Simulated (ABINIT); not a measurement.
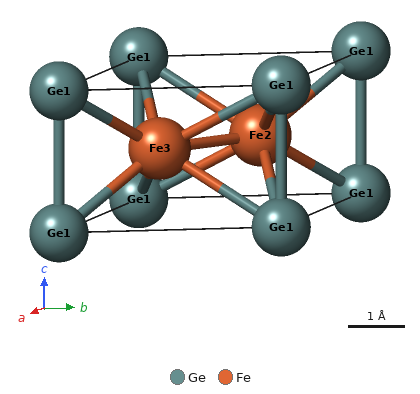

**Figure 1.** The structure (ball-and-stick view of the cell of the calculation, seen slightly off an axis; atoms are numbered from 1 in the order of the input). An atom can appear more than once, as a periodic image.

## Phonon calculation, with input and output: Fe2Ge (part 1 of 4)

Fe2Ge (3 atoms in the cell), computed with Kohn-Sham DFT of a periodic cell, PBEsol, PseudoDojo NC SR PBEsol v0.4.1 standard, spin-polarised (ABINIT 10.8.3).

The structure derives from a Materials Project entry.

The input:
```
ndtset 2

pp_dirpath "./"
pseudos "Ge.upf, Fe.upf"

acell 4.05664762 4.0566476173 2.59210341 Angstrom
rprim
     1.0000000000     0.0000000000     0.0000000000
    -0.5000000003     0.8660254036     0.0000000000
     0.0000000000     0.0000000000     1.0000000000
ntypat 2
znucl 32 26
natom 3
typat 1 2 2
chkprim 0
chksymtnons 0
tolsym 1.0e-6
xred
            0.0            0.0            0.0
            1/3            2/3            1/2
            2/3            1/3            1/2

ecut 45.0
ecutsm 0.5

ngkpt 6 6 8
nshiftk 1
shiftk 0.0 0.0 0.0

ixc -116133

nband 34
occopt 3
tsmear 0.00367493

nsppol 2
spinat
     0.0000000000     0.0000000000     0.0000000000
     0.0000000000     0.0000000000     3.0000000000
     0.0000000000     0.0000000000     3.0000000000

nstep 80

prteig 0
prtebands 0
prtwf 0
prtden 0
prtpot 0

kptopt1 1
tolvrs1 1.0e-15
prtwf1 1
tolwfr1 1.0e-14
nbdbuf1 4
nline1 6

rfphon2 1
rfatpol2 1 3
rfdir2 1 1 1
getwfk2 1
kptopt2 2
nqpt2 1
qpt2 0.0 0.0 0.0
tolvrs2 1.0e-8
```

File mrgddb.in:
```
merged_DDB
Fe2Ge
2
runo_DS1_DDB
runo_DS2_DDB
```

File anaddb.abi:
```
ddb_filepath "merged_DDB"
output_file "anaddb.abo"
outdata_prefix "ana"
asr 1
chneut 0
dipdip 0
dieflag 0
enunit 0
eivec 1
nph1l 1
qph1l 0.0 0.0 0.0 1.0
```

Run on 4 threads of Arm Neoverse V2, 24 GiB of memory available, shared host.

Launch command:
```bash
mpirun --bind-to none -np 4 abinit run.abi > log 2>&1
mrgddb < mrgddb.in > mrgddb.log 2>&1
anaddb anaddb.abi > anaddb.log 2>&1
```

What the program printed:
```
.Version 10.8.3 of ABINIT
 DATASET    1 : space group P6/m m m (#191); Bravais hP (primitive hexag.)
================================================================================
 Values of the parameters that define the memory need for DATASET  1.
     intxc =       0    ionmov =       0      iscf =       7    lmnmax =       6
     lnmax =       6     mgfft =      48  mpssoang =       3    mqgrid =    3001
     natom =       3  nloc_mem =       1    nspden =       2   nspinor =       1
    nsppol =       2      nsym =      24    n1xccc =    2501    ntypat =       2
    occopt =       3   xclevel =       2
       mpw =        3639          nfft =       69120          nkpt =          35
================================================================================
================================================================================

 DATASET    2 : space group P6/m m m (#191); Bravais hP (primitive hexag.)
================================================================================
 Values of the parameters that define the memory need for DATASET  2 (RF).
     intxc =       0      iscf =       7    lmnmax =       6     lnmax =       6
     mgfft =      48  mpssoang =       3    mqgrid =    3001     natom =       3
  nloc_mem =       1    nspden =       2   nspinor =       1    nsppol =       2
      nsym =      24    n1xccc =    2501    ntypat =       2    occopt =       3
   xclevel =       2
      nfft =       69120          nkpt =         148
================================================================================
================================================================================

--------------------------------------------------------------------------------
------------- Echo of variables that govern the present computation ------------
--------------------------------------------------------------------------------
 -outvars: echo values of preprocessed input variables --------
            acell      7.6659529911E+00  7.6659529860E+00  4.8983655349E+00 Bohr
              amu      7.26100000E+01  5.58470000E+01
          chkprim           0
      chksymtnons           0
             ecut      4.50000000E+01 Hartree
           ecutsm      5.00000000E-01 Hartree
           getwfk1          0
           getwfk2          1
                       outvar_i_n : Printing only first  50 k-points.
              ixc     -116133
           jdtset        1    2
                       outvar_i_n : Printing only first  50 k-points.
           kptopt1          1
           kptopt2          2
         kptrlatt        6    0    0      0    6    0      0    0    8
          kptrlen      3.91869243E+01
            natom           3
            nband1         34
            nband2         34
           nbdbuf1          4
           nbdbuf2          2
           ndtset           2
            ngfft          48      48      30
             nkpt1         35
             nkpt2        148
            nline1          6
            nline2          4
             nqpt1          0
             nqpt2          1
           nspden           2
           nsppol           2
            nstep          80
             nsym          24
           ntypat           2
                       prtocc : prtvol=0, do not print more k-points.
                       1.000000  1.000000  1.000000  1.000000  1.000000  1.000000
                       1.000000  1.000000  1.000000  1.000000  1.000000  1.000000
                       1.000000  1.000000  1.000000  1.000000  1.000000  1.000000
                       1.000000  1.000000  1.000000  1.000000  1.000000  0.000000
                       0.000000  0.000000  0.000000  0.000000  0.000000  0.000000
                       0.000000  0.000000  0.000000  0.000000
                       1.000000  1.000000  1.000000  1.000000  1.000000  1.000000
                       1.000000  1.000000  1.000000  1.000000  1.000000  1.000000
                       1.000000  1.000000  1.000000  1.000000  1.000000  1.000000
                       1.000000  1.000000  1.000000  1.000000  1.000000  0.000000
                       0.000000  0.000000  0.000000  0.000000  0.000000  0.000000
                       0.000000  0.000000  0.000000  0.000000
                       1.000000  1.000000  1.000000  1.000000  1.000000  1.000000
                       1.000000  1.000000  1.000000  1.000000  1.000000  1.000000
                       1.000000  1.000000  1.000000  1.000000  1.000000  1.000000
                       1.000000  1.000000  1.000000  1.000000  1.000000  0.000000
                       0.000000  0.000000  0.000000  0.000000  0.000000  0.000000
                       0.000000  0.000000  0.000000  0.000000
                       1.000000  1.000000  1.000000  1.000000  1.000000  1.000000
                       1.000000  1.000000  1.000000  1.000000  1.000000  1.000000
                       1.000000  1.000000  1.000000  1.000000  1.000000  1.000000
                       1.000000  1.000000  1.000000  1.000000  1.000000  0.000000
                       0.000000  0.000000  0.000000  0.000000  0.000000  0.000000
                       0.000000  0.000000  0.000000  0.000000
                       1.000000  1.000000  1.000000  1.000000  1.000000  1.000000
                       1.000000  1.000000  1.000000  1.000000  1.000000  1.000000
                       1.000000  1.000000  1.000000  1.000000  1.000000  1.000000
                       1.000000  1.000000  1.000000  1.000000  1.000000  0.000000
                       0.000000  0.000000  0.000000  0.000000  0.000000  0.000000
                       0.000000  0.000000  0.000000  0.000000
                       1.000000  1.000000  1.000000  1.000000  1.000000  1.000000
                       1.000000  1.000000  1.000000  1.000000  1.000000  1.000000
                       1.000000  1.000000  1.000000  1.000000  1.000000  1.000000
                       1.000000  1.000000  1.000000  1.000000  1.000000  0.000000
                       0.000000  0.000000  0.000000  0.000000  0.000000  0.000000
                       0.000000  0.000000  0.000000  0.000000
                       1.000000  1.000000  1.000000  1.000000  1.000000  1.000000
                       1.000000  1.000000  1.000000  1.000000  1.000000  1.000000
                       1.000000  1.000000  1.000000  1.000000  1.000000  1.000000
                       1.000000  1.000000  1.000000  1.000000  1.000000  0.000000
                       0.000000  0.000000  0.000000  0.000000  0.000000  0.000000
                       0.000000  0.000000  0.000000  0.000000
                       1.000000  1.000000  1.000000  1.000000  1.000000  1.000000
                       1.000000  1.000000  1.000000  1.000000  1.000000  1.000000
                       1.000000  1.000000  1.000000  1.000000  1.000000  1.000000
                       1.000000  1.000000  1.000000  1.000000  1.000000  0.000000
                       0.000000  0.000000  0.000000  0.000000  0.000000  0.000000
                       0.000000  0.000000  0.000000  0.000000
                       1.000000  1.000000  1.000000  1.000000  1.000000  1.000000
                       1.000000  1.000000  1.000000  1.000000  1.000000  1.000000
                       1.000000  1.000000  1.000000  1.000000  1.000000  1.000000
                       1.000000  1.000000  1.000000  1.000000  1.000000  0.000000
                       0.000000  0.000000  0.000000  0.000000  0.000000  0.000000
                       0.000000  0.000000  0.000000  0.000000
                       1.000000  1.000000  1.000000  1.000000  1.000000  1.000000
                       1.000000  1.000000  1.000000  1.000000  1.000000  1.000000
                       1.000000  1.000000  1.000000  1.000000  1.000000  1.000000
                       1.000000  1.000000  1.000000  1.000000  1.000000  0.000000
                       0.000000  0.000000  0.000000  0.000000  0.000000  0.000000
                       0.000000  0.000000  0.000000  0.000000
                       1.000000  1.000000  1.000000  1.000000  1.000000  1.000000
                       1.000000  1.000000  1.000000  1.000000  1.000000  1.000000
                       1.000000  1.000000  1.000000  1.000000  1.000000  1.000000
                       1.000000  1.000000  1.000000  1.000000  1.000000  0.000000
                       0.000000  0.000000  0.000000  0.000000  0.000000  0.000000
                       0.000000  0.000000  0.000000  0.000000
                       1.000000  1.000000  1.000000  1.000000  1.000000  1.000000
                       1.000000  1.000000  1.000000  1.000000  1.000000  1.000000
                       1.000000  1.000000  1.000000  1.000000  1.000000  1.000000
                       1.000000  1.000000  1.000000  1.000000  1.000000  0.000000
                       0.000000  0.000000  0.000000  0.000000  0.000000  0.000000
                       0.000000  0.000000  0.000000  0.000000
                       1.000000  1.000000  1.000000  1.000000  1.000000  1.000000
                       1.000000  1.000000  1.000000  1.000000  1.000000  1.000000
                       1.000000  1.000000  1.000000  1.000000  1.000000  1.000000
                       1.000000  1.000000  1.000000  1.000000  1.000000  0.000000
                       0.000000  0.000000  0.000000  0.000000  0.000000  0.000000
                       0.000000  0.000000  0.000000  0.000000
                       1.000000  1.000000  1.000000  1.000000  1.000000  1.000000
                       1.000000  1.000000  1.000000  1.000000  1.000000  1.000000
                       1.000000  1.000000  1.000000  1.000000  1.000000  1.000000
                       1.000000  1.000000  1.000000  1.000000  1.000000  0.000000
                       0.000000  0.000000  0.000000  0.000000  0.000000  0.000000
                       0.000000  0.000000  0.000000  0.000000
                       1.000000  1.000000  1.000000  1.000000  1.000000  1.000000
                       1.000000  1.000000  1.000000  1.000000  1.000000  1.000000
                       1.000000  1.000000  1.000000  1.000000  1.000000  1.000000
                       1.000000  1.000000  1.000000  1.000000  1.000000  0.000000
                       0.000000  0.000000  0.000000  0.000000  0.000000  0.000000
                       0.000000  0.000000  0.000000  0.000000
                       1.000000  1.000000  1.000000  1.000000  1.000000  1.000000
                       1.000000  1.000000  1.000000  1.000000  1.000000  1.000000
                       1.000000  1.000000  1.000000  1.000000  1.000000  1.000000
                       1.000000  1.000000  1.000000  1.000000  1.000000  0.000000
                       0.000000  0.000000  0.000000  0.000000  0.000000  0.000000
                       0.000000  0.000000  0.000000  0.000000
                       1.000000  1.000000  1.000000  1.000000  1.000000  1.000000
                       1.000000  1.000000  1.000000  1.000000  1.000000  1.000000
                       1.000000  1.000000  1.000000  1.000000  1.000000  1.000000
                       1.000000  1.000000  1.000000  1.000000  1.000000  0.000000
                       0.000000  0.000000  0.000000  0.000000  0.000000  0.000000
                       0.000000  0.000000  0.000000  0.000000
                       1.000000  1.000000  1.000000  1.000000  1.000000  1.000000
                       1.000000  1.000000  1.000000  1.000000  1.000000  1.000000
                       1.000000  1.000000  1.000000  1.000000  1.000000  1.000000
                       1.000000  1.000000  1.000000  1.000000  1.000000  0.000000
                       0.000000  0.000000  0.000000  0.000000  0.000000  0.000000
                       0.000000  0.000000  0.000000  0.000000
                       1.000000  1.000000  1.000000  1.000000  1.000000  1.000000
                       1.000000  1.000000  1.000000  1.000000  1.000000  1.000000
                       1.000000  1.000000  1.000000  1.000000  1.000000  1.000000
                       1.000000  1.000000  1.000000  1.000000  1.000000  0.000000
                       0.000000  0.000000  0.000000  0.000000  0.000000  0.000000
                       0.000000  0.000000  0.000000  0.000000
                       1.000000  1.000000  1.000000  1.000000  1.000000  1.000000
                       1.000000  1.000000  1.000000  1.000000  1.000000  1.000000
                       1.000000  1.000000  1.000000  1.000000  1.000000  1.000000
                       1.000000  1.000000  1.000000  1.000000  1.000000  0.000000
                       0.000000  0.000000  0.000000  0.000000  0.000000  0.000000
                       0.000000  0.000000  0.000000  0.000000
                       1.000000  1.000000  1.000000  1.000000  1.000000  1.000000
                       1.000000  1.000000  1.000000  1.000000  1.000000  1.000000
                       1.000000  1.000000  1.000000  1.000000  1.000000  1.000000
                       1.000000  1.000000  1.000000  1.000000  1.000000  0.000000
                       0.000000  0.000000  0.000000  0.000000  0.000000  0.000000
                       0.000000  0.000000  0.000000  0.000000
                       1.000000  1.000000  1.000000  1.000000  1.000000  1.000000
                       1.000000  1.000000  1.000000  1.000000  1.000000  1.000000
                       1.000000  1.000000  1.000000  1.000000  1.000000  1.000000
                       1.000000  1.000000  1.000000  1.000000  1.000000  0.000000
                       0.000000  0.000000  0.000000  0.000000  0.000000  0.000000
                       0.000000  0.000000  0.000000  0.000000
                       1.000000  1.000000  1.000000  1.000000  1.000000  1.000000
                       1.000000  1.000000  1.000000  1.000000  1.000000  1.000000
                       1.000000  1.000000  1.000000  1.000000  1.000000  1.000000
                       1.000000  1.000000  1.000000  1.000000  1.000000  0.000000
                       0.000000  0.000000  0.000000  0.000000  0.000000  0.000000
                       0.000000  0.000000  0.000000  0.000000
                       1.000000  1.000000  1.000000  1.000000  1.000000  1.000000
                       1.000000  1.000000  1.000000  1.000000  1.000000  1.000000
                       1.000000  1.000000  1.000000  1.000000  1.000000  1.000000
                       1.000000  1.000000  1.000000  1.000000  1.000000  0.000000
                       0.000000  0.000000  0.000000  0.000000  0.000000  0.000000
                       0.000000  0.000000  0.000000  0.000000
                       1.000000  1.000000  1.000000  1.000000  1.000000  1.000000
                       1.000000  1.000000  1.000000  1.000000  1.000000  1.000000
                       1.000000  1.000000  1.000000  1.000000  1.000000  1.000000
                       1.000000  1.000000  1.000000  1.000000  1.000000  0.000000
                       0.000000  0.000000  0.000000  0.000000  0.000000  0.000000
                       0.000000  0.000000  0.000000  0.000000
                       1.000000  1.000000  1.000000  1.000000  1.000000  1.000000
                       1.000000  1.000000  1.000000  1.000000  1.000000  1.000000
                       1.000000  1.000000  1.000000  1.000000  1.000000  1.000000
                       1.000000  1.000000  1.000000  1.000000  1.000000  0.000000
                       0.000000  0.000000  0.000000  0.000000  0.000000  0.000000
                       0.000000  0.000000  0.000000  0.000000
                       1.000000  1.000000  1.000000  1.000000  1.000000  1.000000
                       1.000000  1.000000  1.000000  1.000000  1.000000  1.000000
                       1.000000  1.000000  1.000000  1.000000  1.000000  1.000000
                       1.000000  1.000000  1.000000  1.000000  1.000000  0.000000
                       0.000000  0.000000  0.000000  0.000000  0.000000  0.000000
                       0.000000  0.000000  0.000000  0.000000
                       1.000000  1.000000  1.000000  1.000000  1.000000  1.000000
                       1.000000  1.000000  1.000000  1.000000  1.000000  1.000000
                       1.000000  1.000000  1.000000  1.000000  1.000000  1.000000
                       1.000000  1.000000  1.000000  1.000000  1.000000  0.000000
                       0.000000  0.000000  0.000000  0.000000  0.000000  0.000000
                       0.000000  0.000000  0.000000  0.000000
                       1.000000  1.000000  1.000000  1.000000  1.000000  1.000000
                       1.000000  1.000000  1.000000  1.000000  1.000000  1.000000
                       1.000000  1.000000  1.000000  1.000000  1.000000  1.000000
                       1.000000  1.000000  1.000000  1.000000  1.000000  0.000000
                       0.000000  0.000000  0.000000  0.000000  0.000000  0.000000
                       0.000000  0.000000  0.000000  0.000000
                       1.000000  1.000000  1.000000  1.000000  1.000000  1.000000
                       1.000000  1.000000  1.000000  1.000000  1.000000  1.000000
                       1.000000  1.000000  1.000000  1.000000  1.000000  1.000000
                       1.000000  1.000000  1.000000  1.000000  1.000000  0.000000
                       0.000000  0.000000  0.000000  0.000000  0.000000  0.000000
                       0.000000  0.000000  0.000000  0.000000
                       1.000000  1.000000  1.000000  1.000000  1.000000  1.000000
                       1.000000  1.000000  1.000000  1.000000  1.000000  1.000000
                       1.000000  1.000000  1.000000  1.000000  1.000000  1.000000
                       1.000000  1.000000  1.000000  1.000000  1.000000  0.000000
                       0.000000  0.000000  0.000000  0.000000  0.000000  0.000000
                       0.000000  0.000000  0.000000  0.000000
                       1.000000  1.000000  1.000000  1.000000  1.000000  1.000000
                       1.000000  1.000000  1.000000  1.000000  1.000000  1.000000
                       1.000000  1.000000  1.000000  1.000000  1.000000  1.000000
                       1.000000  1.000000  1.000000  1.000000  1.000000  0.000000
                       0.000000  0.000000  0.000000  0.000000  0.000000  0.000000
                       0.000000  0.000000  0.000000  0.000000
                       1.000000  1.000000  1.000000  1.000000  1.000000  1.000000
                       1.000000  1.000000  1.000000  1.000000  1.000000  1.000000
                       1.000000  1.000000  1.000000  1.000000  1.000000  1.000000
                       1.000000  1.000000  1.000000  1.000000  1.000000  0.000000
                       0.000000  0.000000  0.000000  0.000000  0.000000  0.000000
                       0.000000  0.000000  0.000000  0.000000
```

Timing: the PBEsol phonon run behind this took 15 min of wall time on 4 MPI ranks of Arm Neoverse V2. The machine was shared with other jobs, which can slow a run.
